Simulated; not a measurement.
# The hydrogen on a lattice site H_C in SiC (P6_3mc) at charge +3, part 2 of 2

One charge state (+3) of a hydrogen on a lattice site in SiC (P6_3mc), run in a cell of 108 host atoms with 1 C taken out and 1 H put in.

Plane-wave PAW DFT, r2SCAN and HSE06; relaxation and single points of a defect supercell at fixed charge in a uniform background.

So far: The structure; Relaxation, r2SCAN.

In doubt: a hybrid run on one k-point, which bears on gaps, levels and energies.

## (3) Relaxation, HSE06

Level of this step: plane-wave PAW DFT, HSE06; relaxation of all atoms of a supercell at fixed charge in a uniform background; PAW set soft_1.

A change of functional changes the forces, most of all where a carrier localises, so the structure is relaxed again under HSE06.

The input, qp3.hrelax/input.yaml:

```yaml
crystal:
  checkpoint: "../qp3.relax.run"
  host: checkpoint
total_charge: 3
basis:
  ecutwfc: 420
  xc_grid: 2
hamiltonian:
  xc: hse06
  pseudopotentials: { kind: paw, paw: { folder: soft_1 } }
kpoints:
  mp_grid: { grid: [1, 1, 1], shift: [0.25, 0.25, 0.25] }
scf:
  occupations: { method: fixed }
  max_iter: 60
output:
  forces: true
  charged_corrections:
    epsilon: [7.09, 7.09, 7.35]
    static_epsilon: [10.43, 10.43, 10.95]
    defect_position: [0.555556, 0.444444, 0.541529]
relax:
  f_tol: 0.03
  max_steps: 40
  escape_saddle: false
checkpoint:
  write: "../qp3.hrelax.run"
  compress: false
  write_wavefunctions: true
  write_every: 100000
```

Run with:

```
$ dft run input.yaml --threads 8 --pin off --max-ram 18841MiB --backend cpu --events-out ev --progress --plain --runs-dir out
```

Numbers of over 12 decimals in the logs are rounded to 6 here.

What it wrote:

```text
[...]
Warning: kpoints.mp_grid.shift: disabling space-group detection — at a shift other than 0 and half a step a hybrid functional's run that is held to the crystal's symmetry can end above its lowest state, and by default nothing tells of it, so the full k-mesh [...]
crystal.checkpoint: the structure is that of <dir>, a `relax` run, at its step 12: its result, under r2scan at a charge of 3 e; 108 atoms read, 0 with a starting moment; this deck's functional is hse06; no density is read with it (checkpoint.read); [...]
exact exchange: scf.exx.singularity resolves to wigner_seitz, which cuts the screened interaction at the faces of the exchange supercell's Wigner-Seitz cell, so that each pair interacts once, at the shortest of its separations (the periodic images that this [...]
[...]
davidson cushion auto → on  (no smearing: the cushion is to keep the highest requested band from converging to the state above it; pin scf.eigensolver.cushion to override)
Crystal: 108 atoms, lattice volume = 1116.095 Å³
Basis set: ecut = 420 eV, 21747 PW (Γ), exchange–correlation on 128×128×216 points (8 copies of the dense FFT grid, shifted against one another)
Bands: 321, of which v1, the nominal top of the filled ones, is band 213 counted from 1 (212 counted from 0)
Symmetry: 1 space group operations
k-points: 1
[...]
SCF iter   1: F=—  HF=-47788.138668 eV  |F-HF|=—  |Δ(HF+E_count)|=         —  Δρ=1.41e-1  dr2=2.81e2  ethr=1.00e-1  ⟨swp⟩=5.0  Hψ=1270  notcnv=0
[...]
SCF iter  16: F=-47702.657805 eV  HF=-47702.657805 eV  |F-HF|=2.84e-8  |Δ(HF+E_count)|=   4.91e-8  Δρ=1.92e-6  dr2=6.28e-8  ethr=4.83e-11  ⟨swp⟩=5.0  Hψ=985  notcnv=0
SCF 1 converged in 16 iterations: F = -47702.657805 eV  dr2 = 6.28e-8
[...]
Exchange kernel: α = 0.2500, screened, ω = 0.2079 Å⁻¹, Wigner–Seitz truncation, v(0) = 889.3180 eV·Å³, q-mesh 1×1×1, nearest image of the exchange supercell L = 9.24 Å, pair-density grid 40×40×72, without the augmentation charges, whose exchange is taken in [...]
Frozen-core exchange: fock
[...]
SCF iter   9: F=-47736.825531 eV  HF=-47736.825530 eV  |F-HF|=5.99e-7  |Δ(HF+E_count)|=   3.62e-5  Δρ=1.58e-5  dr2=1.02e-5  ethr=3.15e-8  ⟨swp⟩=3.0  Hψ=801  notcnv=0
SCF 2 stopped early in 9 iterations: F = -47736.825531 eV  dr2 = 1.02e-5
  Residual-converged pass: ⟨swp⟩=4.0  Hψ=972  notcnv=0  max |occ|·‖R‖ = 3.2e-6 eV (tolerance 6.7e-6 eV)  dr2=1.05e-5  dr2_onsite=1.25e-7  max |Δocc| = 0.0e0
hybrid outer 1: dexx = +1.457e-1 eV, tail = 5.29e-5 eV
SCF iter   1: F=—  HF=-47736.824756 eV  |F-HF|=—  |Δ(HF+E_count)|=         —  Δρ=1.58e-5  dr2=6.83e-6  ethr=6.21e-8  ⟨swp⟩=7.0  Hψ=831  notcnv=0
[...]
SCF iter   4: F=-47736.824756 eV  HF=-47736.824756 eV  |F-HF|=2.88e-8  |Δ(HF+E_count)|=   2.36e-8  Δρ=1.02e-6  dr2=3.39e-8  ethr=3.95e-11  ⟨swp⟩=4.0  Hψ=894  notcnv=0
SCF 3 converged in 4 iterations: F = -47736.824756 eV  dr2 = 3.39e-8
[...]
hybrid outer 2: dexx = +5.759e-7 eV, tail = 7.10e-8 eV, Δε = 5.77e-4 eV (about 2.83e-5 eV left of the loop's levels), ΔF = 2.49e-3 eV/Å (tail 4.79e-4)
relax step   1: F+E_penalty+E_count = -47736.82475652 eV  Δ(F+E_penalty+E_count) = +0.000e0 eV  max|allowed force component| = 1.398e-1 eV/Å  Δτ_max = 0.0000 Å  (29 SCF iters, accepted)
[...]
relax step   2: F+E_penalty+E_count = -47736.82675874 eV  Δ(F+E_penalty+E_count) = -2.002e-3 eV  max|allowed force component| = 5.185e-2 eV/Å  Δτ_max = 0.0171 Å  (10 SCF iters, dr2 threshold 1.22e-6 eV, accepted)
[...]
relax step   3: F+E_penalty+E_count = -47736.82722220 eV  Δ(F+E_penalty+E_count) = -4.635e-4 eV  max|allowed force component| = 1.428e-2 eV/Å  Δτ_max = 0.0036 Å  (12 SCF iters, accepted)
hybrid SCF converged: 2 outer / 12 inner (+0 warm-up), last move |dexx| = 1.98e-9 eV, tail = 1.46e-8 eV
Stability not checked: this state was not tested for a lower state beside it, because the functional holds exact exchange (a hybrid, or Hartree-Fock), whose exchange loop this test does not read (fock_operator; see scf.lower_state_search)
Free energy (F): -47736.827222 eV
[...]
Internal energy: -47736.827222 eV  (E = F + TS)
E sigma→0 (E₀):  -47736.827222 eV
Fermi energy:    8.605900 eV
[...]
--- Forces (eV/Å), atoms counted from 1 ---
  atom   1  Si    -0.00025566     0.00002787     0.00075072
  atom   2  Si     0.00130877     0.00225868    -0.00418106
  [... 8 atoms left out ...]
  atom  11  C     -0.00352876     0.00914043    -0.00533462
  [... 11 atoms left out ...]
  atom  23  C      0.01302398    -0.00707069    -0.00409973
  [... 23 atoms left out ...]
  atom  47  C      0.00461473    -0.00390880    -0.00135294
  [... 3 atoms left out ...]
  atom  51  Si    -0.00113777     0.00080499     0.00551733
  [... 1 atom left out ...]
  atom  53  Si    -0.00444701     0.00137650    -0.00220804
  [... 5 atoms left out ...]
  atom  59  H      0.00792847    -0.00427362    -0.00346118
  [... 11 atoms left out ...]
  atom  71  C      0.01176924    -0.00757729    -0.00308373
  [... 17 atoms left out ...]
  atom  89  Si    -0.00942009     0.00517834     0.00290654
  [... 5 atoms left out ...]
  atom  95  C      0.00643770    -0.00253647    -0.00142942
  [... 5 atoms left out ...]
  atom 101  Si    -0.00293451     0.00247874    -0.00192116
  [... 7 atoms left out ...]
  max |Σ_I F_I| component: 7.22e-5 eV/Å
[...]
--- Band table (eV) ---
[...]
guard bands above this table: 30 of the run's 321 bands. The solve was not asked for them (output.publish_guard_bands: true or output.eigenvalues: true publishes all)
--- Relaxed structure (3 steps of the walk, 3 accepted, 0 SCFs on fresh bases) ---
  F+E_penalty+E_count = -47736.82722220 eV   max|allowed force component| = 1.428e-2 eV/Å
  atoms:
    - { symbol: Si, position: [0.111282, 0.221598, 0.834270] }
    - { symbol: Si, position: [0.221465, 0.108398, 0.330674] }
    [... 8 atoms left out ...]
    - { symbol: C, position: [0.223419, 0.111141, 0.542230] }
    [... 11 atoms left out ...]
    - { symbol: C, position: [0.224955, 0.446887, 0.542399] }
    [... 23 atoms left out ...]
    - { symbol: C, position: [0.554084, 0.111798, 0.542271] }
    [... 3 atoms left out ...]
    - { symbol: Si, position: [0.556784, 0.444034, 0.689651] }
    [... 1 atom left out ...]
    - { symbol: Si, position: [0.296500, 0.314789, 0.492008] }
    [... 5 atoms left out ...]
    - { symbol: H, position: [0.574993, 0.427187, 0.531835] }
    [... 11 atoms left out ...]
    - { symbol: C, position: [0.554077, 0.776064, 0.542363] }
    [... 17 atoms left out ...]
    - { symbol: Si, position: [0.674732, 0.326353, 0.495905] }
    [... 5 atoms left out ...]
    - { symbol: C, position: [0.889272, 0.446875, 0.542291] }
    [... 5 atoms left out ...]
    - { symbol: Si, position: [0.685800, 0.703869, 0.492068] }
    [... 7 atoms left out ...]
```

Run time: 7.3 min. Hardware: 8 threads of Arm Neoverse V2, shared host; peak memory 3.4 GiB; 56 min of CPU time.

Relaxation path:

```
step  energy less that of the first step (eV)  largest force component (eV/Å)
   1                                   0.0000                          0.1398
   2                                  -0.0020                          0.0519
   3                                  -0.0025                          0.0143
```

The atoms that moved most (Å):

```
 atom      dx      dy      dz  length
 Si51   0.001   0.000   0.013   0.013
 Si53  -0.008  -0.005  -0.004   0.010
Si101   0.001   0.009  -0.004   0.010
```

The largest force component ends at 0.0143 eV/Å, within the tolerance of 0.03 eV/Å. The energy fell by 0.00 eV.

Neighbours of H59 at the end:

```
 atom  distance (Å)
 Si89         1.694
Si101         2.307
 Si53         2.321
 Si51         2.401
  C92         2.799
  C95         2.821
  C47         2.826
 Si50         3.036
 C104         3.076
  C56         3.083
 C107         3.087
```

## (4) Levels and charges at this geometry

This run also reports how far each state near the gap is spread.

The input, qp3.hybq/input.yaml:

```yaml
crystal:
  checkpoint: "../qp3.hrelax.run"
  host: checkpoint
total_charge: 3
basis:
  ecutwfc: 420
  xc_grid: 2
hamiltonian:
  xc: hse06
  pseudopotentials: { kind: paw, paw: { folder: soft_1 } }
kpoints:
  mp_grid: { grid: [1, 1, 1], shift: [0.25, 0.25, 0.25] }
scf:
  occupations: { method: fermi_dirac, width: 0.01 }
  max_iter: 60
output:
  forces: true
  charged_corrections:
    epsilon: [7.09, 7.09, 7.35]
    static_epsilon: [10.43, 10.43, 10.95]
    defect_position: [0.555556, 0.444444, 0.541529]
  eigenvalues: true
  eigenstates: { localisation: true }
  populations: true
checkpoint:
  read: "../qp3.hrelax.run"
  write: "../qp3.hybq.run"
  compress: false
  write_wavefunctions: false
  write_every: 100000
```

What it wrote:

```text
[...]
Warning: checkpoint.read: where the exact-exchange loop starts from the saved orbitals it accepts no state on its first cycle, because this run fills its levels by another recipe than the state's run did (scf.occupations, or the total moment that [...]
[...]
Crystal: 108 atoms, lattice volume = 1116.095 Å³
Basis set: ecut = 420 eV, 21747 PW (Γ), exchange–correlation on 128×128×216 points (8 copies of the dense FFT grid, shifted against one another)
Bands: 321, of which v1, the nominal top of the filled ones, is band 213 counted from 1 (212 counted from 0)
Symmetry: 1 space group operations
k-points: 1
[...]
Stability of the state it starts from, as read at its close in the unpolarized treatment: not read, because the functional holds exact exchange (a hybrid, or Hartree-Fock), whose exchange loop this test does not read (fock_operator)
[...]
Frozen-core exchange: fock
[...]
atom  89  Si    -0.00942242     0.00518146     0.00290132
  [... 5 atoms left out ...]
  atom  95  C      0.00643638    -0.00253198    -0.00141811
[...]
atom 101  Si    -0.00293384     0.00245754    -0.00191685
[...]
max |Σ_I F_I| component: 2.07e-5 eV/Å
[...]
F Makov-Payne    = n/a  (the rows are of the electrons' constant alone; dft place-levels tells what screens the charge)
[...]
--- Band table (eV) ---
[...]
--- Löwdin populations: 108 sites ---
  site symbol       q [e]
     0     Si      2.9371
     1     Si      2.9378
[...]
10      C      4.9348
[...]
22      C      4.9177
[...]
46      C      4.9182
[...]
50     Si      2.9210
  [... 1 atom left out ...]
    52     Si      2.8952
[...]
58      H      1.1724
[...]
70      C      4.9178
  [... 17 atoms left out ...]
    88     Si      3.0199
  [... 5 atoms left out ...]
    94      C      4.9181
  [... 5 atoms left out ...]
   100     Si      2.8978
  [... 7 atoms left out ...]
  spilling = 0.009929 (of n_electrons = 426.000000)
[key lines of the parts left out:]
Free energy (F): -47736.827222 eV
Fermi energy:    9.829595 eV
```

The job ended after 2.4 min (8 threads; peak memory 3.8 GiB).

In the SCF lines HF is the Harris–Foulkes energy and dr2 the Hartree energy of the density residual, in eV; the loop may stop once dr2 is under the threshold and the program's other checks hold. Hψ counts applications of the Hamiltonian.

States next to the filling edge at the first k-point, on the run's own zero (eigenstates.tsv). The participation number counts the atoms that a state is spread over, of 108; bands count from 0.

```
spin  band  energy (eV)  occupation  participation  largest share on  share
both   207        8.123        2.00           63.2               C79   0.03
both   208        8.192        2.00           54.9               C58   0.04
both   209        8.313        2.00           59.6               C96   0.04
both   210        8.392        2.00           57.6               C24   0.05
both   211        8.443        2.00           53.3               C72   0.04
both   212        8.606        2.00           56.4               C36   0.03
both   213       11.053        0.00           14.0              Si53   0.14
both   214       11.215        0.00           16.1               H59   0.14
both   215       11.645        0.00           13.2              Si51   0.22
both   216       12.150        0.00           56.6              Si89   0.05
both   217       12.409        0.00           97.1               H59   0.02
```

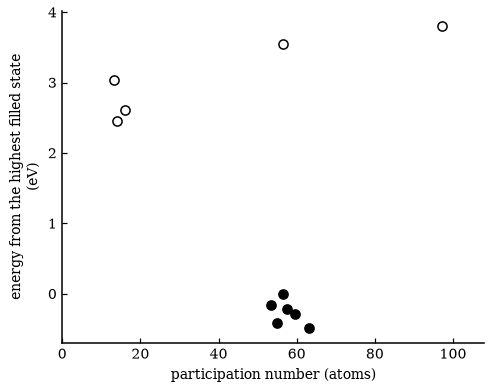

States next to the filling edge at the first k-point: energy against spread. Filled marks are occupied, open marks empty.

Under HSE06 at one point at (¼, ¼, ¼), the highest filled state is spread over 56 of 108 atoms, and the lowest empty one, 2.45 eV above it, is spread over 14 of 108 atoms.

Valence electrons by atom (Löwdin), nearest atoms first, with the excess over far atoms of the same element, which can also hold differences between inequivalent host sites (the log counts sites from 0):

```
 atom  distance from the centre (Å)  electrons  excess
  H59                          0.33      1.172       -
 Si89                          2.02      3.020   0.074
 Si53                          2.20      2.895  -0.050
Si101                          2.21      2.898  -0.048
 Si51                          2.24      2.921  -0.025
  C23                          3.06      4.918  -0.022
  C47                          3.07      4.918  -0.022
  C71                          3.07      4.918  -0.022
```

## (5) What came out

* charge: +3
* total moment: none, the run has no spin polarisation
* energy gained in the first finished relaxation of this state as set up: 5.73 eV, from the randomly displaced start
* largest displacement from the ideal sites (HSE06): 0.35 Å, counted against the far atoms
* neighbours of H59 (HSE06): Si 1.69, Si 2.31, Si 2.32, Si 2.40, C 2.80, C 2.82, C 2.83 Å
* move of H59 off its site: 0.32 Å
* highest filled state at the first k-point: spread over 56 of 108 atoms
* lowest empty state at the first k-point: 2.45 eV above it, spread over 14 of 108 atoms

What this shows: At charge +3 the cell relaxes by 5.73 eV from its start (a figure that depends in part on that start) in its first finished relaxation; after the last one (HSE06) atoms stand up to 0.35 Å from the ideal sites; at the first k-point the highest filled state is spread over 56 of 108 atoms and the lowest empty one lies 2.45 eV above it. The energy fell by 5.733 eV from the randomly displaced start; against the sites as typed, Si51 ends farthest off, by 0.34 Å, once the mean shift is taken out. Under HSE06, first to last step the energy falls by 0.002 eV; the largest move, 0.013 Å, is that of Si51. Limits: one k-point off the zone centre stands for the whole zone.

[Logs are printed without paths, hosts, clocks, repeated set-up lines and the standing remarks that a program may print on its own settings, such as how far it seeks lower states.]

[Hosts, paths, dates, database ids (printed as entryN), source tags and the programs' standing remarks are cut or masked in the printed files.]

[A defect's name tells the site on which it was built; relaxed atoms can leave that site.]

[For some hosts the program warned that the k-mesh of the response run may be too coarse for force constants and the static dielectric constant; such warnings are not shown here.]
